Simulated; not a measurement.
# The interstitial Mg_i (void) in SnO2 (P4_2/mnm) at charge +2, part 2 of 2

Aim: the structure, spin and electronic states of Mg_i (void) in SnO2 (P4_2/mnm) with charge +2. The model is a cell of 72 host atoms with 1 Mg put in.

Plane-wave PAW DFT, r2SCAN; relaxation and single points of a defect supercell at fixed charge in a uniform background.

So far: Starting point; Geometry, r2SCAN.

### 3. Levels and charges at this geometry

Level of this step: plane-wave PAW DFT, r2SCAN; single point of a charged defect supercell on the structure relaxed with r2SCAN; PAW set soft_1.

The relaxed structure is kept and the sampling changed to a 2×2×2 shifted mesh. This run also reports how far each state near the gap is spread.

The sampling is now a 2×2×2 shifted mesh.

qp2.point/input.yaml reads:

```yaml
crystal:
  checkpoint: "../qp2.relax.run"
  host: checkpoint
total_charge: 2
basis:
  ecutwfc: 500
  xc_grid: 2
hamiltonian:
  xc: r2scan
  pseudopotentials: { kind: paw, paw: { folder: soft_1 } }
kpoints:
  mp_grid: { grid: [2, 2, 2], shift: [0.5, 0.5, 0.5] }
scf:
  occupations: { method: fermi_dirac, width: 0.01 }
  max_iter: 60
output:
  forces: true
  eigenvalues: true
  charged_corrections:
    epsilon: [4.6, 4.6, 4.91]
    static_epsilon: [13.48, 13.48, 10.42]
    defect_position: [0.0, 0.25, 0.75]
  eigenstates: { localisation: true }
  populations: true
  band_densities: [{ bands: [v1, v1] }, { bands: [c1, c1] }]
  write_density: true
  write_potential: true
  volumetric_format: npy
  elf: true
checkpoint:
  read: "../qp2.relax.run"
  write: "../qp2.point.run"
  compress: false
  write_wavefunctions: false
  write_every: 100000
```

Command:

```bash
$ dft run input.yaml --threads 4 --pin off --max-ram 15073MiB --backend cpu --events-out ev --progress --plain --runs-dir out
```

Numbers of over 12 decimals in the logs are rounded to 6 here.

Output:

```text
[...]
crystal.checkpoint: the structure is that of <dir>, a `relax` run, at its step 8: its result, under r2scan at a charge of 2 e; 73 atoms read, 0 with a starting moment; crystal.structure_sha256 for this input is
[...]
Crystal: 73 atoms, lattice volume = 869.415 Å³
Basis set: ecut = 500 eV, 22119 PW (Γ), exchange–correlation on 144×144×144 points (8 copies of the dense FFT grid, shifted against one another)
Bands: 389, of which v1, the nominal top of the filled ones, is band 316 counted from 1 (315 counted from 0)
Symmetry: 1 space group operations
[...]
k-points: 4 of 8 (time reversal used)
[...]
Stability of the state it starts from, as read at its close in the unpolarized treatment: not read negative (Ritz values of 1 − χ₀K, real part plus size of imaginary part, from 1.1 to 1.6, by its mixing steps under no symmetry)
[...]
SCF iter   4: F=-174181.040088 eV  HF=-174181.040088 eV  |F-HF|=2.57e-8  |Δ(HF+E_count)|=   2.57e-6  Δρ=4.12e-6  dr2=8.58e-8  dr2_τ=9.59e-9  ethr=1.58e-11  ⟨swp⟩=12.5  Hψ=13243  notcnv=0
SCF 1 converged in 4 iterations: F = -174181.040088 eV  dr2 = 8.58e-8
[...]
SCF converged after 4 iterations
Free energy (F): -174181.040088 eV
[...]
Internal energy: -174181.040088 eV  (E = F + TS)
E sigma→0 (E₀):  -174181.040088 eV
Fermi energy:    10.436919 eV
[...]
--- Forces (eV/Å), atoms counted from 1 ---
  atom   1  Sn    -0.00063939     0.00096875     0.00103312
  atom   2  Sn    -0.00031457    -0.00232800     0.00074117
  [... 2 atoms left out ...]
  atom   5  O      0.00072756     0.00237076    -0.00273146
  [... 8 atoms left out ...]
  atom  14  Sn     0.00023399     0.00085583     0.00122049
  atom  15  O      0.00396293    -0.00068251     0.00023288
  [... 1 atom left out ...]
  atom  17  O      0.00504396     0.00314031    -0.00332609
  [... 14 atoms left out ...]
  atom  32  Sn     0.00033387     0.00058041    -0.00130350
  [... 9 atoms left out ...]
  atom  42  O     -0.00409414    -0.00296200     0.00408953
  [... 6 atoms left out ...]
  atom  49  Sn     0.00086319     0.00156055    -0.00069632
  [... 2 atoms left out ...]
  atom  52  O     -0.00370130     0.00118668     0.00116144
  [... 1 atom left out ...]
  atom  54  O     -0.00166797    -0.00262062     0.00319499
  [... 18 atoms left out ...]
  atom  73  Mg     0.00032401    -0.00014690     0.00097889
  max |Σ_I F_I| component: 7.57e-4 eV/Å
[...]
F Makov-Payne    = n/a  (the rows are of the electrons' constant alone; dft place-levels tells what screens the charge)
[...]
--- Band table (eV) ---
[...]
[... further k-points left out ...]
--- Löwdin populations: 73 sites ---
  site symbol       q [e]
     0     Sn     12.1298
     1     Sn     12.1594
  [... 2 atoms left out ...]
     4      O      6.9141
  [... 8 atoms left out ...]
    13     Sn     12.1593
    14      O      6.9398
  [... 1 atom left out ...]
    16      O      6.9144
  [... 14 atoms left out ...]
    31     Sn     12.1594
  [... 9 atoms left out ...]
    41      O      6.9143
  [... 6 atoms left out ...]
    48     Sn     12.1858
  [... 2 atoms left out ...]
    51      O      6.9398
  [... 1 atom left out ...]
    53      O      6.9143
  [... 18 atoms left out ...]
    72     Mg      8.3390
  spilling = 0.004999 (of n_electrons = 632.000000)
--- Band densities, each state counted as filled ---
  window                                       electrons  max residual (eV)  cut levels
  bands: [v1, v1]                               2.000000             2.0e-9           0
  bands: [c1, c1]                               2.000000             1.9e-4           0
```

Wall time 3.1 min (4 threads of Arm Neoverse V1, shared host); peak memory 7.3 GiB.

Reading the cycles: dr2 is the Hartree energy of the density residual (eV), the measure of convergence; HF is the Harris–Foulkes estimate of the energy, which meets the free energy F at convergence.

Under r2SCAN at a 2×2×2 shifted mesh the largest force component on this structure is 0.01 eV/Å.

From eigenstates.tsv, first k-point; energies on the run's zero. The participation number counts the atoms that a state is spread over, of 73; bands count from 0.

```
spin  band  energy (eV)  occupation  participation  largest share on  share
both   310        8.508        2.00           30.3               O33   0.06
both   311        8.544        2.00           29.5                O4   0.06
both   312        8.615        2.00           26.0               O65   0.07
both   313        8.627        2.00           30.6               O47   0.06
both   314        8.679        2.00           31.7               O12   0.06
both   315        8.952        2.00           37.2               O30   0.05
both   316       11.921        0.00           68.6              Sn13   0.02
both   317       13.406        0.00           63.2              Sn13   0.03
both   318       13.489        0.00           65.7              Sn14   0.03
both   319       13.656        0.00           63.3               Sn7   0.04
both   320       14.178        0.00           62.3              Sn19   0.03
```

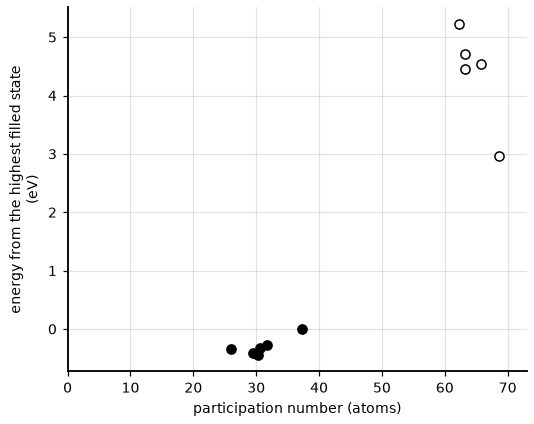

States next to the filling edge at the first k-point: energy against spread. Filled marks are occupied, open marks empty.

Under r2SCAN at the first k-point of a 2×2×2 shifted mesh, the highest filled state is spread over 37 of 73 atoms, and the lowest empty one, 2.97 eV above it, is spread over 69 of 73 atoms.

Löwdin populations of the atoms near the centre, and their excess over far atoms of the same element, which can also hold differences between inequivalent host sites (the log counts sites from 0):

```
atom  distance from the centre (Å)  electrons  excess
Mg73                          0.80      8.339       -
 O54                          1.69      6.914   0.061
 O17                          1.69      6.914   0.061
 O15                          2.06      6.940   0.087
 O52                          2.06      6.940   0.087
Sn32                          2.61     12.159   0.040
Sn14                          2.62     12.159   0.040
 O42                          2.73      6.914   0.061
```

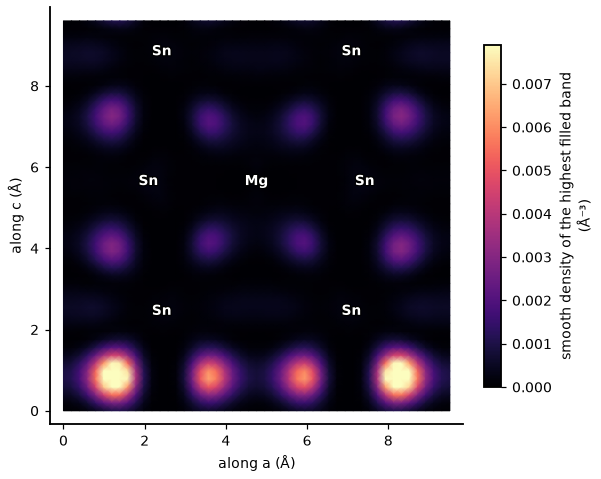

Smooth density of the highest filled band in the ac plane at fractional y = 0.250, through the centre, with atoms of Sn and Mg within 0.45 Å of it.

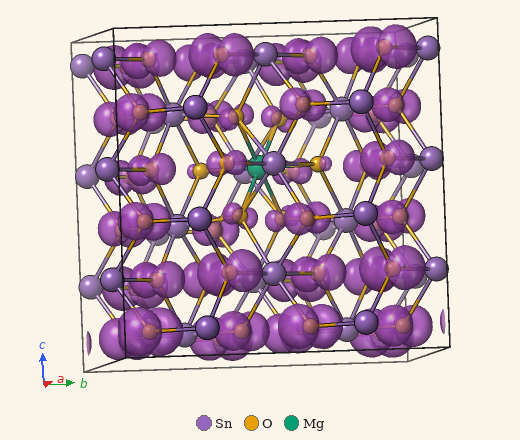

Surface of smooth density of the highest filled band = 0.0079 Å⁻³, which holds about 70 % of the integral of its size.

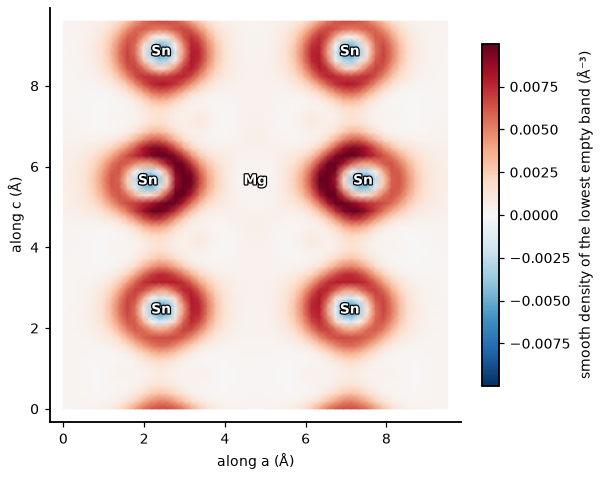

Smooth density of the lowest empty band in the ac plane at fractional y = 0.250, through the centre, with atoms of Sn and Mg within 0.45 Å of it.

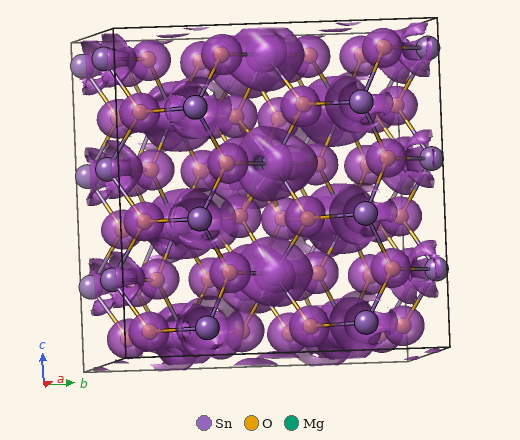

Surfaces of smooth density of the lowest empty band = ±0.0049 Å⁻³, which hold about 50 % of the integral of its size. The two colours are the two signs.

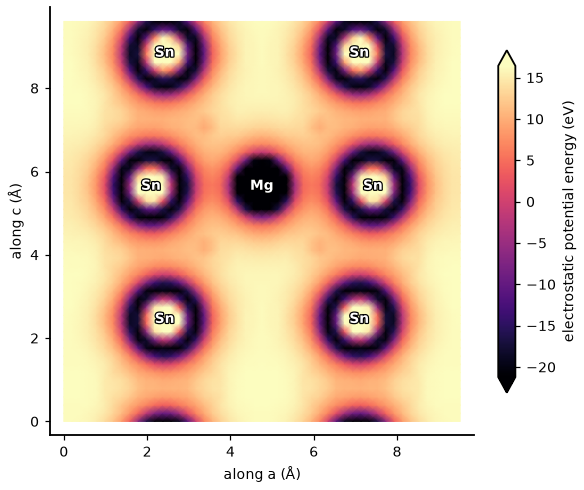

Electrostatic potential energy in the ac plane at fractional y = 0.250, through the centre, with atoms of Sn and Mg within 0.45 Å of it. With pseudopotentials it is smooth inside the atoms' cores, unlike the true potential.

From the caveats of place-levels on the r2SCAN run of this state at a 2×2×2 shifted mesh, each cut to its opening words:

- charge +2: it parts from the run at its places by a charge that spreads by about 3.9 Å along one vector (1.7 Å or more is wide), by its potential at epsilon [4.6, 4.6, [...]
- charge +2: its displacements don't fall off away from the defect: farther atoms stand 0.047 Å off the host's places

### 4. Summary of results

```yaml
charge: +2
total_moment: none, the run has no spin polarisation
energy_gained_in_the_first_finished_relaxation_of_this_state_as_set_up: 5.37 eV, from the start as set up
largest_displacement_from_the_places_given_at_the_start: 0.79 Å
neighbours_of_mg73: O 1.90, O 1.90, O 2.13, O 2.13, O 2.13, O 2.13 Å
highest_filled_state_at_the_first_k_point: spread over 37 of 73 atoms
lowest_empty_state_at_the_first_k_point: 2.97 eV above it, spread over 69 of 73 atoms
```

In words: At charge +2 the cell relaxes by 5.37 eV from its start (a figure that depends in part on that start) in its first finished relaxation; after the last one (r2SCAN) atoms stand up to 0.79 Å from the places given at the start; at the first k-point the highest filled state is spread over 37 of 73 atoms and the lowest empty one lies 2.97 eV above it. place-levels (r2SCAN) holds charge +2 at 0 μB, and puts (+2/+1) at 2.14 eV (with band filling) (no change of the lowest state) above the valence top, with a gap of 1.80 eV. The energy fell by 5.374 eV from the randomly displaced start; against the sites as typed, Mg73 ends farthest off, by 0.79 Å, once the mean shift is taken out. Mg73 ends 0.80 Å from where it was put, so the defect's name tells the start alone. Against a neutral run at the same places, place-levels reads the difference in charge as wide (3.89 Å where it is widest against the cell, wide from 1.66 Å); the carrier so read can be that of either run. Limits: r2SCAN makes the gap too small and tends to spread out bound carriers; spin–orbit coupling, which can matter with heavy atoms, is left out.

[Logs are printed without paths, hosts, clocks, repeated set-up lines and the standing remarks that a program may print on its own settings, such as how far it seeks lower states.]

[Hosts, paths, dates, database ids (printed as entryN), source tags and the programs' standing remarks are cut or masked in the printed files.]

[A defect's name tells the site on which it was built; relaxed atoms can leave that site.]

[For some hosts the program warned that the k-mesh of the response run may be too coarse for force constants and the static dielectric constant; such warnings are not shown here.]
